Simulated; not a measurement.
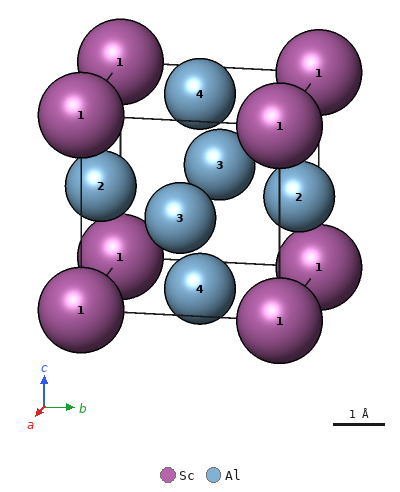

*The input geometry (spheres-only view of the cell of the calculation, seen slightly off an axis; atoms are numbered from 1 in the order of the input).*

**Geometry relaxation of ScAl3 (part 1 of 2)**

ScAl3 (4 atoms in the cell), computed with DFT PBE, scalar-relativistic, plane waves, PAW, no spin polarisation.

The structure derives from a Materials Project entry. It belongs to a series of runs on one base structure; here: relaxed at 15 GPa. Figures and captions count atoms from 1; the log counts them from 0 in places.

Input file:
```yaml
crystal:
  lattice:
    - [4.0009848241, 0.0, 0.0]
    - [0.0, 4.0009848241, 0.0]
    - [0.0, 0.0, 4.0009848241]
  atoms:
    - { symbol: Sc, position: [0.0, 0.0, 0.0] }
    - { symbol: Al, position: [0.5, 0.0, 0.5] }
    - { symbol: Al, position: [0.0, 0.5, 0.5] }
    - { symbol: Al, position: [0.5, 0.5, 0.0] }
basis:
  ecutwfc: 420
kpoints:
  mp_grid: { grid: [10, 10, 10] }
hamiltonian:
  xc: pbe
scf:
  occupations: { method: fermi_dirac, width: 0.15 }
output:
  forces: true
  stress: true
  eigenvalues: true
relax:
  adjacent_minimum: "off"
  f_tol: 0.001
  max_steps: 60
  cell: { stress_tol: 0.02, p_target: 15.0 }
```

Hardware: 1 thread of Intel Xeon (Sapphire Rapids), 32 GiB of memory available, shared host.

Run as:
```bash
dft run input.yaml --threads 1 --pin off --max-ram 3072MiB --backend cpu --events-out ev --progress --plain --runs-dir out
```

What the program printed:
```
band count auto-derived: 15 (N_el = 20.0; filled up to band 10; 14 by the electrons, moments and atoms)
Engine: dft, x86_64-unknown-linux-gnu
Pseudopotentials: kind: paw
Pseudopotential: Sc, paw, valence charge 11, recommended cutoff 420 eV (normal), Sc.paw
Pseudopotential: Al, paw, valence charge 3, recommended cutoff 420 eV (normal), Al.paw
Functional definition: PBE
  parameter kappa = 0.804
  parameter beta = 0.06672455060314922
  exchange = pbe_x(kappa = kappa, mu = beta*pi^2/3)
  correlation = pbe_c(beta = beta)
Crystal: 4 atoms, lattice volume = 64.047 Å³
Basis set: ecut = 420 eV, 1237 PW (Γ), exchange–correlation on 54×54×54 points (8 copies of the dense FFT grid, shifted against one another)
Bands: 15, of which v1, the nominal top of the filled ones, is band 10 counted from 1 (9 counted from 0)
Symmetry: 48 space group operations
Space group: Pm-3m (ITA 221), of the structure as read, at distance tolerance 4.0e-5 Å
k-points: 56 of 1000
Non-local potential: Sc, projectors of the file, l = 0: 3, l = 1: 2, l = 2: 3, l = 3: 1
Non-local potential: Al, projectors of the file, l = 0: 2, l = 1: 2, l = 2: 1
PAW form: soft (Blöchl's): semilocal exchange-correlation on the pseudo side does not see the compensation charge
PAW one-centre angular grid: Sc, 590 points (default); XC on 64 Gauss nodes
PAW one-centre angular grid: Al, 110 points (default); XC on 64 Gauss nodes
Initial density: superposition of atomic densities (neutral atoms: chi_scale 0, normalization atom), corrected by the library's trained network
Initial wavefunctions: pseudopotential atomic-orbital guess
Functional: x = pbe(κ = 0.804, μ = 0.2195149727645171), c = pbe(β = 0.06672455060314922)
SCF iter   1: F=—  HF=-3750.064206 eV  |F-HF|=—  |Δ(HF+E_count)|=         —  Δρ=2.82e-3  dr2=1.49e-2  ethr=1.77e-3  ⟨swp⟩=5.3  Hψ=4766  notcnv=0
preconditioner: auto → Kerker (q_TF=auto, 2.247 Å⁻¹)  [metal: Δε(μ)=0.008 eV  Ē_g=6.149 eV  σ=0.150 eV  W_gap=0.01  n_scr=18 (ndim 8)  ℏωp=16.1 eV  f_vac=0.000  D(μ)=1.24/eV (n_scr^D=6)]
SCF iter   2: F=—  HF=-3750.061355 eV  |F-HF|=—  |Δ(HF+E_count)|=   2.85e-3  Δρ=1.50e-3  dr2=3.54e-3  ethr=7.47e-5  ⟨swp⟩=1.0  Hψ=1288  notcnv=0
SCF iter   3: F=—  HF=-3750.060400 eV  |F-HF|=—  |Δ(HF+E_count)|=   9.56e-4  Δρ=5.24e-4  dr2=4.47e-4  ethr=1.77e-5  ⟨swp⟩=2.2  Hψ=1143  notcnv=0
SCF iter   4: F=—  HF=-3750.060274 eV  |F-HF|=—  |Δ(HF+E_count)|=   1.26e-4  Δρ=9.56e-5  dr2=6.05e-6  ethr=2.23e-6  ⟨swp⟩=2.0  Hψ=1138  notcnv=0
SCF iter   5: F=—  HF=-3750.060383 eV  |F-HF|=—  |Δ(HF+E_count)|=   1.10e-4  Δρ=1.61e-5  dr2=1.06e-7  ethr=3.02e-8  ⟨swp⟩=2.2  Hψ=1170  notcnv=0
SCF iter   6: F=-3750.060383 eV  HF=-3750.060383 eV  |F-HF|=5.20e-10  |Δ(HF+E_count)|=   2.62e-8  Δρ=2.04e-6  dr2=1.54e-9  ethr=5.00e-10  ⟨swp⟩=4.2  Hψ=3405  notcnv=0
SCF 1 converged in 6 iterations: F = -3750.060383 eV  dr2 = 1.54e-9
  greatest PAW one-centre occupation: 0.998 electrons in one spin orbital (limit 2), on the Sc atom at site 0 (counted from 0), in its partial waves of l = 0
relax step   1: F+E_penalty+E_count = -3750.06038350 eV  Δ(F+E_penalty+E_count) = +0.000e0 eV  max|allowed force component| = 6.307e-31 eV/Å  Δτ_max = 0.0000 Å  P = +8.000 GPa  Ω = 64.047 Å³  (6 SCF iters, dr2 threshold 1.00e-7 eV, accepted)
Crystal: 4 atoms, lattice volume = 57.918 Å³
Basis set: ecut = 420 eV, 1141 PW (Γ), exchange–correlation on 54×54×54 points (8 copies of the dense FFT grid, shifted against one another)
Initial density: handed on by an earlier stage of this run
Initial wavefunctions: those handed on with the density
iter 1 solved again at ethr=1.51e-4 eV; its pass at ethr=3.10e-3 eV (dr2=3.02e-2 eV) is discarded
SCF iter   1: F=—  HF=-3749.516266 eV  |F-HF|=—  |Δ(HF+E_count)|=         —  Δρ=4.69e-3  dr2=3.02e-2  ethr=1.51e-4  ⟨swp⟩=1.0  Hψ=5997  notcnv=0
preconditioner: auto → none  [metal: Δε(μ)=0.090 eV  Ē_g=6.556 eV  σ=0.150 eV  W_gap=0.15  n_scr=6 (ndim 8)  ℏωp=16.9 eV  f_vac=0.000  D(μ)=1.08/eV (n_scr^D=6)]
SCF iter   2: F=—  HF=-3749.506098 eV  |F-HF|=—  |Δ(HF+E_count)|=   1.02e-2  Δρ=1.40e-3  dr2=1.04e-3  ethr=1.51e-4  ⟨swp⟩=2.1  Hψ=1089  notcnv=0
SCF iter   3: F=—  HF=-3749.505044 eV  |F-HF|=—  |Δ(HF+E_count)|=   1.05e-3  Δρ=4.96e-4  dr2=1.29e-4  ethr=5.18e-6  ⟨swp⟩=1.8  Hψ=1060  notcnv=0
SCF iter   4: F=—  HF=-3749.504835 eV  |F-HF|=—  |Δ(HF+E_count)|=   2.09e-4  Δρ=2.33e-5  dr2=2.73e-7  ethr=6.44e-7  ⟨swp⟩=2.2  Hψ=1117  notcnv=0
iter 5 did not close the SCF: its close was put off for the readings that it lacked (scf_convergence_deferred on its scf_iter line)
SCF iter   5: F=-3749.504835 eV  HF=-3749.504835 eV  |F-HF|=3.18e-9  |Δ(HF+E_count)|=   1.11e-7  Δρ=4.69e-6  dr2=8.66e-9  ethr=1.36e-9  ⟨swp⟩=2.4  Hψ=1399  notcnv=0
SCF iter   6: F=-3749.504835 eV  HF=-3749.504835 eV  |F-HF|=5.46e-11  |Δ(HF+E_count)|=  2.04e-10  Δρ=4.10e-7  dr2=9.46e-11  ethr=4.33e-11  ⟨swp⟩=1.3  Hψ=2578  notcnv=0
SCF 2 converged in 6 iterations: F = -3749.504835 eV  dr2 = 9.46e-11
relax step   2: F+E_penalty+E_count = -3749.50483471 eV  Δ(F+E_penalty+E_count) = +5.555e-1 eV  max|allowed force component| = 2.321e-31 eV/Å  Δτ_max = 0.0000 Å  P = +22.260 GPa  Ω = 57.918 Å³  energy of the carried Pulay correction = +2.680e-3 eV  (6 SCF iters, dr2 threshold 4.00e-7 eV, accepted)
Crystal: 4 atoms, lattice volume = 60.884 Å³
Basis set: ecut = 420 eV, 1213 PW (Γ), exchange–correlation on 54×54×54 points (8 copies of the dense FFT grid, shifted against one another)
iter 1 solved again at ethr=4.43e-5 eV; its pass at ethr=3.10e-3 eV (dr2=8.85e-3 eV) is discarded
SCF iter   1: F=—  HF=-3749.844841 eV  |F-HF|=—  |Δ(HF+E_count)|=         —  Δρ=2.45e-3  dr2=8.85e-3  ethr=4.43e-5  ⟨swp⟩=1.0  Hψ=5650  notcnv=0
preconditioner: auto → Kerker (q_TF=auto, 2.266 Å⁻¹)  [metal: Δε(μ)=0.057 eV  Ē_g=6.410 eV  σ=0.150 eV  W_gap=0.09  n_scr=18 (ndim 8)  ℏωp=16.5 eV  f_vac=0.000  D(μ)=1.18/eV (n_scr^D=6)]
SCF iter   2: F=—  HF=-3749.842548 eV  |F-HF|=—  |Δ(HF+E_count)|=   2.29e-3  Δρ=1.18e-3  dr2=1.79e-3  ethr=4.43e-5  ⟨swp⟩=1.9  Hψ=947  notcnv=0
SCF iter   3: F=—  HF=-3749.841750 eV  |F-HF|=—  |Δ(HF+E_count)|=   7.98e-4  Δρ=4.32e-4  dr2=2.03e-4  ethr=8.96e-6  ⟨swp⟩=2.1  Hψ=1118  notcnv=0
SCF iter   4: F=—  HF=-3749.841665 eV  |F-HF|=—  |Δ(HF+E_count)|=   8.46e-5  Δρ=1.01e-4  dr2=6.46e-6  ethr=1.02e-6  ⟨swp⟩=2.0  Hψ=1114  notcnv=0
SCF iter   5: F=-3749.841663 eV  HF=-3749.841663 eV  |F-HF|=1.55e-8  |Δ(HF+E_count)|=   2.48e-6  Δρ=1.19e-5  dr2=6.17e-8  ethr=2.00e-9  ⟨swp⟩=2.6  Hψ=3226  notcnv=0
SCF 3 converged in 5 iterations: F = -3749.841663 eV  dr2 = 6.17e-8
relax step   3: F+E_penalty+E_count = -3749.84166277 eV  Δ(F+E_penalty+E_count) = -3.368e-1 eV  max|allowed force component| = 6.409e-31 eV/Å  Δτ_max = 0.0000 Å  P = +14.550 GPa  Ω = 60.884 Å³  energy of the carried Pulay correction = +1.350e-3 eV  (5 SCF iters, dr2 threshold 4.00e-7 eV, accepted)
Crystal: 4 atoms, lattice volume = 60.703 Å³
iter 1 solved again at ethr=1.35e-7 eV; its pass at ethr=3.10e-3 eV (dr2=2.69e-5 eV) is discarded
SCF iter   1: F=—  HF=-3749.825062 eV  |F-HF|=—  |Δ(HF+E_count)|=         —  Δρ=1.36e-4  dr2=2.82e-5  ethr=1.35e-7  ⟨swp⟩=2.1  Hψ=5183  notcnv=0
preconditioner: auto → Kerker (q_TF=auto, 2.267 Å⁻¹)  [metal: Δε(μ)=0.059 eV  Ē_g=6.398 eV  σ=0.150 eV  W_gap=0.10  n_scr=18 (ndim 8)  ℏωp=16.5 eV  f_vac=0.000  D(μ)=1.17/eV (n_scr^D=6)]
SCF iter   2: F=—  HF=-3749.825038 eV  |F-HF|=—  |Δ(HF+E_count)|=   2.36e-5  Δρ=6.59e-5  dr2=5.52e-6  ethr=1.35e-7  ⟨swp⟩=2.2  Hψ=1012  notcnv=0
SCF iter   3: F=—  HF=-3749.825036 eV  |F-HF|=—  |Δ(HF+E_count)|=   2.56e-6  Δρ=2.48e-5  dr2=7.42e-7  ethr=2.76e-8  ⟨swp⟩=2.1  Hψ=1136  notcnv=0
SCF iter   4: F=-3749.825036 eV  HF=-3749.825036 eV  |F-HF|=1.41e-8  |Δ(HF+E_count)|=   2.59e-7  Δρ=6.27e-6  dr2=2.43e-8  ethr=2.00e-9  ⟨swp⟩=4.1  Hψ=2531  notcnv=0
SCF 4 converged in 4 iterations: F = -3749.825036 eV  dr2 = 2.43e-8
relax step   4: F+E_penalty+E_count = -3749.82503555 eV  Δ(F+E_penalty+E_count) = +1.663e-2 eV  max|allowed force component| = 8.341e-31 eV/Å  Δτ_max = 0.0000 Å  P = +14.974 GPa  Ω = 60.703 Å³  energy of the carried Pulay correction = +1.429e-3 eV  (4 SCF iters, dr2 threshold 4.00e-7 eV, accepted)
Crystal: 4 atoms, lattice volume = 60.692 Å³
iter 1 solved again at ethr=7.03e-10 eV; its pass at ethr=3.10e-3 eV (dr2=1.41e-7 eV) is discarded
SCF iter   1: F=—  HF=-3749.824037 eV  |F-HF|=—  |Δ(HF+E_count)|=         —  Δρ=1.24e-5  dr2=1.48e-7  ethr=7.03e-10  ⟨swp⟩=2.2  Hψ=5157  notcnv=0
preconditioner: auto → Kerker (q_TF=auto, 2.267 Å⁻¹)  [metal: Δε(μ)=0.059 eV  Ē_g=6.400 eV  σ=0.150 eV  W_gap=0.10  n_scr=18 (ndim 8)  ℏωp=16.5 eV  f_vac=0.000  D(μ)=1.17/eV (n_scr^D=6)]
SCF iter   2: F=—  HF=-3749.824020 eV  |F-HF|=—  |Δ(HF+E_count)|=   1.65e-5  Δρ=7.09e-6  dr2=4.26e-8  ethr=7.03e-10  ⟨swp⟩=2.0  Hψ=1242  notcnv=0
SCF iter   3: F=—  HF=-3749.824020 eV  |F-HF|=—  |Δ(HF+E_count)|=   1.64e-8  Δρ=3.02e-6  dr2=9.13e-9  ethr=2.13e-10  ⟨swp⟩=2.0  Hψ=1291  notcnv=0
SCF iter   4: F=-3749.824020 eV  HF=-3749.824020 eV  |F-HF|=6.00e-11  |Δ(HF+E_count)|=   3.06e-9  Δρ=8.01e-7  dr2=2.26e-10  ethr=8.19e-12  ⟨swp⟩=2.7  Hψ=2819  notcnv=0
SCF 5 converged in 4 iterations: F = -3749.824020 eV  dr2 = 2.26e-10
relax step   5: F+E_penalty+E_count = -3749.82402000 eV  Δ(F+E_penalty+E_count) = +1.016e-3 eV  max|allowed force component| = 2.267e-30 eV/Å  Δτ_max = 0.0000 Å  P = +15.000 GPa  Ω = 60.692 Å³  energy of the carried Pulay correction = +1.434e-3 eV  (4 SCF iters, dr2 threshold 1.64e-9 eV, accepted)
Initial wavefunctions: pseudopotential atomic-orbital guess (no wavefunctions were taken with the density)
iter 1 solved again at ethr=2.53e-8 eV; its pass at ethr=3.10e-3 eV (dr2=5.07e-6 eV) is discarded
SCF iter   1: F=—  HF=-3749.822929 eV  |F-HF|=—  |Δ(HF+E_count)|=         —  Δρ=6.34e-5  dr2=3.04e-7  ethr=2.53e-8  ⟨swp⟩=2.8  Hψ=6900  notcnv=0
SCF iter   2: F=—  HF=-3749.822913 eV  |F-HF|=—  |Δ(HF+E_count)|=   1.66e-5  Δρ=3.38e-5  dr2=1.00e-7  ethr=1.52e-9  ⟨swp⟩=2.1  Hψ=1359  notcnv=0
SCF iter   3: F=—  HF=-3749.822913 eV  |F-HF|=—  |Δ(HF+E_count)|=   3.12e-7  Δρ=7.96e-6  dr2=4.91e-9  ethr=5.01e-10  ⟨swp⟩=2.8  Hψ=1381  notcnv=0
SCF iter   4: F=—  HF=-3749.822913 eV  |F-HF|=—  |Δ(HF+E_count)|=   1.63e-8  Δρ=6.36e-7  dr2=1.72e-10  ethr=2.46e-11  ⟨swp⟩=2.0  Hψ=1350  notcnv=0
SCF iter   5: F=—  HF=-3749.822913 eV  |F-HF|=—  |Δ(HF+E_count)|=  8.37e-11  Δρ=1.20e-7  dr2=7.64e-12  ethr=1.00e-12  ⟨swp⟩=2.9  Hψ=1462  notcnv=0
SCF iter   6: F=-3749.822913 eV  HF=-3749.822913 eV  |F-HF|=1.36e-12  |Δ(HF+E_count)|=  4.55e-13  Δρ=2.84e-8  dr2=8.06e-13  ethr=1.00e-12  ⟨swp⟩=4.0  Hψ=2804  notcnv=0
SCF 6 converged in 6 iterations: F = -3749.822913 eV  dr2 = 8.06e-13
relax step   6: F+E_penalty+E_count = -3749.82291310 eV  Δ(F+E_penalty+E_count) = +1.107e-3 eV  max|allowed force component| = 3.092e-31 eV/Å  Δτ_max = 0.0000 Å  P = +14.968 GPa  Ω = 60.692 Å³  stress off target by 3.20e-2 GPa  SCF on the basis re-selected at this cell (its energy is not comparable with the rows above)  (6 SCF iters)
basis re-selected at this cell: Δ(F+E_penalty+E_count) = +1.107e-3 eV, ΔP = -0.032 GPa vs the last step (what re-selecting the basis moved, of the pressure what is left beyond the Pulay correction that the steps carried, after the strain that the cell walked since its last selection, with what the two solves' SCF thresholds leave and, on support functions, any second-order correction that the steps lacked; it is no measure of the basis error at this ecutwfc). This SCF's stress stands 3.20e-2 GPa from its target on what of the cell is left free (relax.cell.stress_tol is 2.00e-2 GPa) and its largest allowed force component is 3.09e-31 eV/Å (relax.f_tol is 1.00e-3 eV/Å): not within both, so this SCF does not close the relaxation
Crystal: 4 atoms, lattice volume = 60.679 Å³
iter 1 solved again at ethr=9.47e-10 eV; its pass at ethr=3.10e-3 eV (dr2=1.89e-7 eV) is discarded
SCF iter   1: F=—  HF=-3749.821656 eV  |F-HF|=—  |Δ(HF+E_count)|=         —  Δρ=1.23e-5  dr2=1.98e-7  ethr=9.47e-10  ⟨swp⟩=2.1  Hψ=5167  notcnv=0
preconditioner: auto → Kerker (q_TF=auto, 2.268 Å⁻¹)  [metal: Δε(μ)=0.059 eV  Ē_g=6.400 eV  σ=0.150 eV  W_gap=0.10  n_scr=18 (ndim 8)  ℏωp=16.5 eV  f_vac=0.000  D(μ)=1.17/eV (n_scr^D=6)]
SCF iter   2: F=—  HF=-3749.821640 eV  |F-HF|=—  |Δ(HF+E_count)|=   1.59e-5  Δρ=5.24e-6  dr2=3.01e-8  ethr=9.47e-10  ⟨swp⟩=2.0  Hψ=1238  notcnv=0
SCF iter   3: F=—  HF=-3749.821640 eV  |F-HF|=—  |Δ(HF+E_count)|=   1.36e-8  Δρ=2.48e-6  dr2=7.53e-9  ethr=1.51e-10  ⟨swp⟩=1.8  Hψ=1077  notcnv=0
SCF iter   4: F=-3749.821640 eV  HF=-3749.821640 eV  |F-HF|=6.46e-11  |Δ(HF+E_count)|=   2.94e-9  Δρ=5.48e-7  dr2=1.56e-10  ethr=1.28e-11  ⟨swp⟩=4.0  Hψ=2399  notcnv=0
SCF 7 converged in 4 iterations: F = -3749.821640 eV  dr2 = 1.56e-10
```

Time and hardware: the PBE cell relaxation behind this (4 atoms in its input) needed 19 s (wall time) on one thread of Intel Xeon Platinum 8488C (Sapphire Rapids). The machine was shared, so the time is rough. The program was a development build.
